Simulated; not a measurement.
CH$_{6}$GeOS: geometry relaxation

System: CH$_{6}$GeOS.
Method: RKS PBE0-D4/def2-SVP.

The input holds or restrains some coordinates. Figures and captions count atoms from 1; the log counts them from 0 in places.

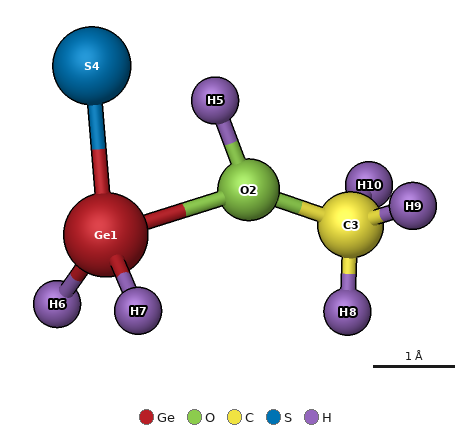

Figure 1. The input geometry (ball-and-stick view, seen at a tilt; atoms are numbered from 1 in the order of the input). Sticks mark near contacts. Bond lengths as drawn: C–H 1.09 Å, C–O 1.42 Å, Ge–H 1.53 Å, Ge–O 2.02 Å, Ge–S 2.11 Å and H–O 1.21 Å.

### The input
```yaml
crystal:
  periodic: [false, false, false]
  atoms:
    - {symbol: Ge, position_ang: [-0.223300, 0.434800, 1.665100]}
    - {symbol: O, position_ang: [0.098800, 0.179600, -0.312800]}
    - {symbol: C, position_ang: [0.016700, -0.714800, -1.407100]}
    - {symbol: S, position_ang: [0.823700, 2.216600, 1.234900]}
    - {symbol: H, position_ang: [0.667700, 1.244400, -0.191400]}
    - {symbol: H, position_ang: [-1.741900, 0.299300, 1.776700]}
    - {symbol: H, position_ang: [0.390500, -0.820300, 2.289300]}
    - {symbol: H, position_ang: [-0.626000, -1.548900, -1.125300]}
    - {symbol: H, position_ang: [1.009600, -1.091800, -1.662400]}
    - {symbol: H, position_ang: [-0.415700, -0.198800, -2.266900]}
basis:
  gaussian: {orbitals: def2-SVP}
hamiltonian: {xc: pbe0, dispersion: d4}
relax: {f_tol: 0.04, max_steps: 150, escape_saddle: false, constraints: [{distance: [1, 4]}, {distance: [0, 1]}, {distance: [3, 4]}]}
```

Command:
```bash
dft run in.yaml --threads 8 --pin off --events-out ev --progress --plain --max-ram 19148MiB
```

### What the program printed
```
Functional definition: PBE0
  name "PBE0"
  cite "Adamo & Barone, J. Chem. Phys. 110, 6158 (1999) doi:10.1063/1.478522"
  cite "Perdew, Burke & Ernzerhof, Phys. Rev. Lett. 77, 3865 (1996) doi:10.1103/PhysRevLett.77.3865"
  parent pbe
  parameter a = 0.25
  parameter kappa = 0.804
  parameter beta = 0.06672455060314922
  exchange = (1 - a)*pbe_x(kappa = kappa, mu = beta*pi^2/3) + a*exact_x
  correlation = pbe_c(beta = beta)
1145 factors; integrals over basis functions are off by at most 3.2e-4 eV
mean field evaluation 1: about -70503.9967 eV, gradient 4.2e1 eV
mean field evaluation 2: about -70499.4009 eV, gradient 6.4e1 eV
mean field evaluation 4: about -70507.5837 eV, gradient 2.7e0 eV
mean field evaluation 8: about -70507.6187 eV, gradient 4.6e-2 eV
mean field -70507.61868746 eV, -2591.1071949837 hartree, gradient 3.4e-5 eV, S^2 0.000000; 0 other end points of the search recorded, 0 dependent functions left out
the calculation of the forces begins
reference -70507.61871484 eV, -2591.1071959900 hartree; 34, 34 occupied and 74, 74 virtual orbitals, 1145 factors
relax step   1: F+E_penalty+E_count = -70507.78943834 eV  Δ(F+E_penalty+E_count) = +0.000e0 eV  max|allowed force component| = 6.340e-1 eV/Å  Δτ_max = 0.0000 Å  (26 SCF iters, accepted)
  distance O 1 - H 4 held at 1.213336 Å   reaction = +7.3742e-1 eV/Å
  distance Ge 0 - O 1 held at 2.020140 Å   reaction = +7.9639e-1 eV/Å
  distance S 3 - H 4 held at 1.733159 Å   reaction = -2.3898e-1 eV/Å
these checks for a lower state are left out or cut short: starts, cluster_reference, orbital_swaps, neighbouring_geometries, increment
1145 factors; integrals over basis functions are off by at most 3.4e-4 eV
mean field evaluation 16: about -70507.6064 eV, gradient 4.7e0 eV
mean field -70507.66434728 eV, -2591.1088729512 hartree, gradient 1.2e-5 eV, S^2 0.000000; 0 other end points of the search recorded, 0 dependent functions left out
[... from here on the field's lines of each further geometry are left out, up to the last ...]
relax step   2: F+E_penalty+E_count = -70507.83327800 eV  Δ(F+E_penalty+E_count) = -4.384e-2 eV  max|allowed force component| = 3.579e-1 eV/Å  Δτ_max = 0.1018 Å  (29 SCF iters, accepted)
relax step   3: F+E_penalty+E_count = -70507.84310050 eV  Δ(F+E_penalty+E_count) = -9.822e-3 eV  max|allowed force component| = 2.223e-1 eV/Å  Δτ_max = 0.0304 Å  (30 SCF iters, accepted)
relax step   4: F+E_penalty+E_count = -70507.86578760 eV  Δ(F+E_penalty+E_count) = -2.269e-2 eV  max|allowed force component| = 1.821e-1 eV/Å  Δτ_max = 0.1554 Å  (29 SCF iters, accepted)
relax step   5: F+E_penalty+E_count = -70507.87862740 eV  Δ(F+E_penalty+E_count) = -1.284e-2 eV  max|allowed force component| = 5.306e-1 eV/Å  Δτ_max = 0.1935 Å  (29 SCF iters, accepted)
relax step   6: F+E_penalty+E_count = -70507.94671637 eV  Δ(F+E_penalty+E_count) = -6.809e-2 eV  max|allowed force component| = 2.004e-1 eV/Å  Δτ_max = 0.2000 Å  (30 SCF iters, accepted)
relax step   7: F+E_penalty+E_count = -70507.96098858 eV  Δ(F+E_penalty+E_count) = -1.427e-2 eV  max|allowed force component| = 1.312e-1 eV/Å  Δτ_max = 0.1259 Å  (29 SCF iters, accepted)
relax step   8: F+E_penalty+E_count = -70507.96506171 eV  Δ(F+E_penalty+E_count) = -4.073e-3 eV  max|allowed force component| = 6.245e-2 eV/Å  Δτ_max = 0.0632 Å  (29 SCF iters, accepted)
relax step   9: F+E_penalty+E_count = -70507.96581912 eV  Δ(F+E_penalty+E_count) = -7.574e-4 eV  max|allowed force component| = 7.599e-2 eV/Å  Δτ_max = 0.0596 Å  (29 SCF iters, accepted)
relax step  10: F+E_penalty+E_count = -70507.96755284 eV  Δ(F+E_penalty+E_count) = -1.734e-3 eV  max|allowed force component| = 4.370e-2 eV/Å  Δτ_max = 0.0381 Å  (29 SCF iters, accepted)
the calculation of the forces begins
reference -70507.78905966 eV, -2591.1134560466 hartree; 34, 34 occupied and 74, 74 virtual orbitals, 1145 factors
relax step  11: F+E_penalty+E_count = -70507.96767294 eV  Δ(F+E_penalty+E_count) = -1.201e-4 eV  max|allowed force component| = 4.053e-3 eV/Å  Δτ_max = 0.0105 Å  (24 SCF iters, accepted)
  distance O 1 - H 4 held at 1.213336 Å   reaction = +5.3057e-1 eV/Å
  distance Ge 0 - O 1 held at 2.020140 Å   reaction = +6.1005e-1 eV/Å
  distance S 3 - H 4 held at 1.733159 Å   reaction = -1.1490e-1 eV/Å
1145 factors; integrals over basis functions are off by at most 3.5e-4 eV
mean field evaluation 96: about -70507.7890 eV, gradient 3.4e-3 eV
```

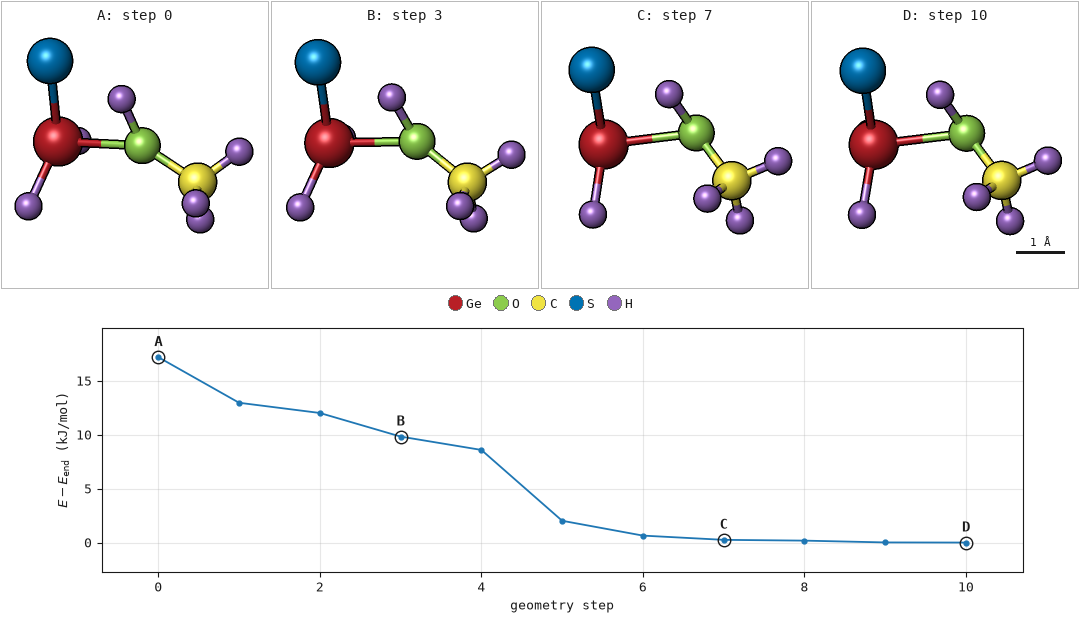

Figure 2. Frames of the restrained relaxation (ball-and-stick view, seen at a tilt) above the curves, on which the letters mark them (the first geometry is step 0 here and step 1 in the log).

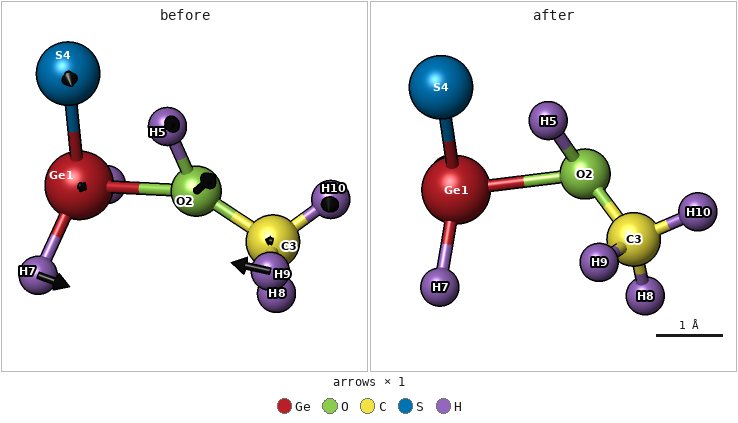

Figure 3. Before (left) and after (right) the restrained relaxation, at one scale (ball-and-stick view, seen at a tilt). The black arrows give the displacements, at true length. Over 10 geometry steps the energy falls by 17.2 kJ/mol. The largest force component goes from 0.63 to 0.0041 eV/Å. The atom that moves furthest after the best rigid fit is H9 (0.63 Å). By element the largest moves are H 0.63 Å, O 0.61 Å, S 0.33 Å, Ge 0.15 Å, C 0.13 Å. Distances before and after: Ge1–S4 2.111 → 2.126 Å, Ge1–H6 1.529 → 1.538 Å, C3–H10 1.092 → 1.100 Å. Among the angles that change: Ge1–O2–C3 145.8° → 121.6°, C3–O2–H5 131.2° → 115.5°, Ge1–O2–H5 82.3° → 75.7°. (Atoms are counted from 1 in the order of the input.)

```
mean field -70507.78903332 eV, -2591.1134550787 hartree, gradient 2.0e-5 eV, S^2 0.000000; 1 other end points of the search recorded, 0 dependent functions left out
the calculation of the forces begins
reference -70507.78905966 eV, -2591.1134560466 hartree; 34, 34 occupied and 74, 74 virtual orbitals, 1145 factors
Total energy: -70507.96769928 eV, -2591.1200209315 hartree
Atom 0 at    -0.195448     0.350947     1.537981 Å, force    -0.080587     0.005922    -0.602737 eV/Å
Atom 1 at    -0.461876     0.372367    -0.464398 Å, force     0.413421     0.394873     0.699203 eV/Å
Atom 2 at     0.040082    -0.660381    -1.290783 Å, force    -0.003845     0.000646    -0.000117 eV/Å
Atom 3 at     1.063871     2.013307     1.126052 Å, force     0.049998     0.048092     0.090135 eV/Å
Atom 4 at     0.302324     1.290792    -0.253027 Å, force    -0.383173    -0.451229    -0.185247 eV/Å
Atom 5 at    -1.614377     0.500538     2.112440 Å, force    -0.000774    -0.000183     0.000368 eV/Å
Atom 6 at     0.371114    -1.061294     1.792582 Å, force     0.001053    -0.000022    -0.001001 eV/Å
Atom 7 at    -0.557618    -1.573221    -1.149502 Å, force     0.000557     0.004053    -0.001423 eV/Å
Atom 8 at     1.098338    -0.884736    -1.068952 Å, force     0.001681     0.000401     0.001449 eV/Å
Atom 9 at    -0.046312    -0.348219    -2.342295 Å, force     0.001670    -0.002551    -0.000630 eV/Å
Dipole moment:    -0.256146    -0.717273    -0.210392 e Å
```

### Trajectory as extended XYZ (Å, eV, eV/Å), 11 frames, from step=1 to step=11
```
10
Properties=species:S:1:pos:R:3:forces:R:3 step=1 energy=-70507.78944
Ge   -0.2233    0.4348    1.6651    0.0992  -0.4330  -1.2536
O     0.0988    0.1796   -0.3128    0.2319   0.6708   0.3533
C     0.0167   -0.7148   -1.4071    0.0610   0.3846   0.6340
S     0.8237    2.2166    1.2349    0.2218   0.5186   0.2687
H     0.6677    1.2444   -0.1914   -0.5335  -0.8688   0.1635
H    -1.7419    0.2993    1.7767   -0.2596   0.1943   0.0803
H     0.3905   -0.8203    2.2893    0.2478  -0.0698   0.1863
H    -0.6260   -1.5489   -1.1253   -0.1959  -0.2996  -0.0220
H     1.0096   -1.0918   -1.6624    0.2708  -0.1786  -0.1326
H    -0.4157   -0.1988   -2.2669   -0.1434   0.0814  -0.2780
10
Properties=species:S:1:pos:R:3:forces:R:3 step=2 energy=-70507.83328
Ge   -0.2307    0.4101    1.6454    0.0913  -0.1457  -0.7106
O     0.0731    0.1594   -0.3360    0.0705   0.6295   0.8819
C     0.0207   -0.7252   -1.4382    0.0289   0.1737   0.3579
S     0.8209    2.2208    1.2757   -0.0304  -0.1035  -0.0561
H     0.6286    1.2171   -0.1241   -0.1792  -0.4185  -0.2580
H    -1.7668    0.3876    1.8209    0.1090  -0.0659  -0.0183
H     0.4606   -0.7865    2.3394   -0.0969   0.0280  -0.0765
H    -0.6285   -1.5745   -1.1886   -0.0418  -0.0725  -0.0115
H     1.0234   -1.1029   -1.6846    0.0748  -0.0497  -0.0361
H    -0.4011   -0.2058   -2.3098   -0.0261   0.0248  -0.0727
10
Properties=species:S:1:pos:R:3:forces:R:3 step=3 energy=-70507.84310
Ge   -0.2286    0.4112    1.6467    0.1352  -0.1417  -0.8688
O     0.0718    0.1782   -0.3373    0.0688   0.5949   0.8238
C     0.0200   -0.7203   -1.4247    0.0328   0.1152   0.2223
S     0.8246    2.2182    1.2678    0.0110   0.0116   0.0235
H     0.6363    1.2353   -0.1472   -0.2629  -0.5093  -0.1042
H    -1.7604    0.3630    1.8152    0.0258  -0.0032  -0.0005
H     0.4450   -0.8030    2.3194   -0.0156   0.0100  -0.0292
H    -0.6332   -1.5662   -1.1677   -0.0152  -0.0334  -0.0138
H     1.0232   -1.1053   -1.6661    0.0257  -0.0347  -0.0206
H    -0.3986   -0.2109   -2.3060   -0.0056  -0.0094  -0.0325
10
Properties=species:S:1:pos:R:3:forces:R:3 step=4 energy=-70507.86579
Ge   -0.2127    0.4017    1.6367    0.0720  -0.0419  -0.8644
O    -0.0619    0.2492   -0.3721    0.2216   0.3441   0.6342
C     0.0296   -0.7159   -1.4051   -0.1319   0.1128   0.1804
S     0.8600    2.1966    1.2707    0.0309   0.0717   0.0136
H     0.5589    1.2704   -0.1630   -0.2361  -0.5004  -0.1230
H    -1.7279    0.3701    1.8872   -0.0599   0.0089   0.0183
H     0.4681   -0.8410    2.2271    0.0597  -0.1142  -0.0031
H    -0.6646   -1.5398   -1.1910   -0.0089  -0.0740   0.0544
H     1.0426   -1.1320   -1.5401    0.0436   0.1043   0.1821
H    -0.2920   -0.2592   -2.3504    0.0091   0.0887  -0.0925
10
Properties=species:S:1:pos:R:3:forces:R:3 step=5 energy=-70507.87863
Ge   -0.1909    0.3858    1.6065   -0.1537  -0.0205  -0.6952
O    -0.2254    0.3375   -0.4127    0.6505  -0.3211   0.1563
C     0.0298   -0.7045   -1.3721   -0.1321   0.3190  -0.0901
S     0.8974    2.1701    1.2568    0.1263   0.1233   0.0290
H     0.4786    1.2983   -0.1814   -0.3287  -0.4327  -0.1778
H    -1.6890    0.3739    1.9633    0.0214   0.0004   0.0255
H     0.5034   -0.8995    2.0937    0.0227  -0.0737  -0.0849
H    -0.7062   -1.5091   -1.2067    0.1317   0.0179   0.0404
H     1.0616   -1.1424   -1.3478   -0.4814   0.4241   0.2663
H    -0.1591   -0.3100   -2.3996    0.1434  -0.0366   0.5306
10
Properties=species:S:1:pos:R:3:forces:R:3 step=6 energy=-70507.94672
Ge   -0.2017    0.3797    1.5788    0.0069  -0.0913  -0.7213
O    -0.3245    0.3586   -0.4375    0.3988   0.2249   0.5335
C     0.0289   -0.6828   -1.3324    0.0616  -0.0886  -0.0004
S     0.9728    2.1105    1.2080    0.0645   0.0676   0.0837
H     0.4172    1.2928   -0.2156   -0.3704  -0.4561  -0.1536
H    -1.6682    0.4332    2.0413    0.0083   0.0109   0.0127
H     0.4477   -0.9810    1.9198   -0.0319   0.0342  -0.0140
H    -0.6348   -1.5496   -1.1741    0.0378   0.0879   0.0335
H     1.0804   -1.0222   -1.2166   -0.2004   0.1658   0.0786
H    -0.1176   -0.3390   -2.3716    0.0248   0.0446   0.1472
10
Properties=species:S:1:pos:R:3:forces:R:3 step=7 energy=-70507.96099
Ge   -0.1959    0.3598    1.5380   -0.0778   0.0678  -0.6178
O    -0.3929    0.3941   -0.4723    0.3331   0.2130   0.8429
C     0.0294   -0.6737   -1.2976    0.0482   0.0538  -0.1312
S     1.0096    2.0741    1.1833    0.0536   0.0123   0.0535
H     0.3675    1.3088   -0.2330   -0.3154  -0.3903  -0.2131
H    -1.6345    0.4463    2.0745   -0.0107  -0.0009  -0.0023
H     0.4213   -1.0282    1.8060   -0.0008  -0.0136  -0.0200
H    -0.6171   -1.5496   -1.1369   -0.0082   0.0208   0.0251
H     1.0786   -0.9646   -1.1118   -0.0143   0.0355   0.0701
H    -0.0659   -0.3670   -2.3501   -0.0078   0.0016  -0.0071
10
Properties=species:S:1:pos:R:3:forces:R:3 step=8 energy=-70507.96506
Ge   -0.1949    0.3577    1.5391   -0.0892  -0.0384  -0.6464
O    -0.4343    0.3818   -0.4666    0.3085   0.3808   0.7379
C     0.0375   -0.6675   -1.2905    0.0452   0.0266   0.0344
S     1.0489    2.0370    1.1506    0.0201   0.0494   0.0878
H     0.3158    1.3084   -0.2407   -0.2935  -0.4810  -0.2446
H    -1.6241    0.4823    2.1004    0.0445  -0.0067  -0.0020
H     0.3906   -1.0530    1.7652   -0.0158   0.0191   0.0419
H    -0.5816   -1.5645   -1.1380    0.0057   0.0152   0.0048
H     1.0921   -0.9182   -1.0756   -0.0260   0.0130   0.0009
H    -0.0498   -0.3639   -2.3438    0.0005   0.0220  -0.0147
10
Properties=species:S:1:pos:R:3:forces:R:3 step=9 energy=-70507.96582
Ge   -0.2044    0.3534    1.5363   -0.0703  -0.0313  -0.6259
O    -0.4460    0.3843   -0.4691    0.3764   0.3762   0.7188
C     0.0414   -0.6606   -1.2899    0.0292   0.0756   0.0413
S     1.0692    2.0094    1.1492    0.0405   0.0693   0.0859
H     0.3201    1.2974   -0.2421   -0.3475  -0.4582  -0.2258
H    -1.6287    0.5016    2.1006    0.0206  -0.0034  -0.0029
H     0.3594   -1.0641    1.7679   -0.0158   0.0018   0.0304
H    -0.5357   -1.5756   -1.1066   -0.0597  -0.0760   0.0128
H     1.1082   -0.8677   -1.1027    0.0484   0.0053   0.0393
H    -0.0835   -0.3780   -2.3434   -0.0216   0.0407  -0.0738
10
Properties=species:S:1:pos:R:3:forces:R:3 step=10 energy=-70507.96755
Ge   -0.1984    0.3507    1.5377   -0.0593   0.0090  -0.6035
O    -0.4593    0.3741   -0.4654    0.4258   0.3901   0.6833
C     0.0407   -0.6597   -1.2926   -0.0054  -0.0115   0.0437
S     1.0637    2.0124    1.1303    0.0491   0.0416   0.0892
H     0.3081    1.2893   -0.2518   -0.3930  -0.4421  -0.1837
H    -1.6168    0.5022    2.1120   -0.0067  -0.0037  -0.0020
H     0.3683   -1.0621    1.7916   -0.0062   0.0052  -0.0021
H    -0.5525   -1.5738   -1.1409    0.0028   0.0006  -0.0136
H     1.1014   -0.8796   -1.0761   -0.0093   0.0057  -0.0073
H    -0.0551   -0.3533   -2.3447    0.0022   0.0052  -0.0039
10
Properties=species:S:1:pos:R:3:forces:R:3 step=11 energy=-70507.96767
Ge   -0.1954    0.3509    1.5380   -0.0806   0.0059  -0.6027
O    -0.4619    0.3724   -0.4644    0.4134   0.3949   0.6992
C     0.0401   -0.6604   -1.2908   -0.0038   0.0006  -0.0001
S     1.0639    2.0133    1.1261    0.0500   0.0481   0.0901
H     0.3023    1.2908   -0.2530   -0.3832  -0.4512  -0.1852
H    -1.6144    0.5005    2.1124   -0.0008  -0.0002   0.0004
H     0.3711   -1.0613    1.7926    0.0011   0.0000  -0.0010
H    -0.5576   -1.5732   -1.1495    0.0006   0.0041  -0.0014
H     1.0983   -0.8847   -1.0690    0.0017   0.0004   0.0014
H    -0.0463   -0.3482   -2.3423    0.0017  -0.0026  -0.0006
```

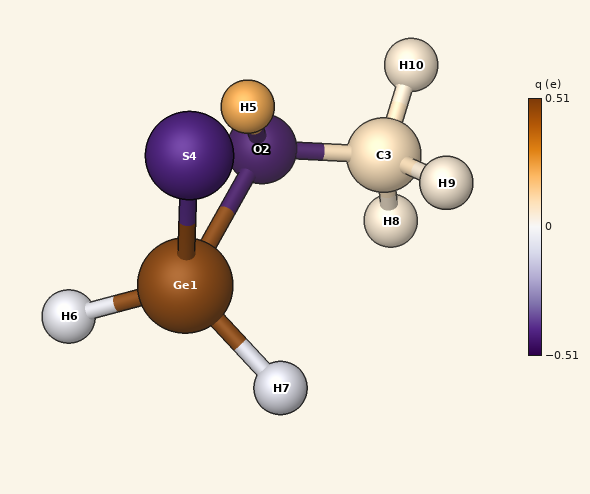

Figure 4. Mulliken charges, as the colour of each atom (ball-and-stick view, seen at a tilt; atoms are numbered from 1 in the order of the input; Mulliken charges depend strongly on the basis). By element: Ge +0.49, O −0.47, C +0.10, S −0.41 and H −0.07 to +0.24 e.

### Summary

```tsv
quantity	value
outcome	converged under the restraints of the input
total energy	−70507.9677 eV
mean-field energy	−70507.7891 eV
dispersion energy	−0.1786 eV
SCF solution under orbital rotations	stable
largest force (length of the vector) at the end, held atoms and coordinates included	0.903 eV/Å
dipole moment	3.80 D
hardware	8 threads of Intel Xeon, 31 GiB of memory available, shared host
wall time	8.5 s (CPU time 50 s)
peak memory	0.28 GiB
```
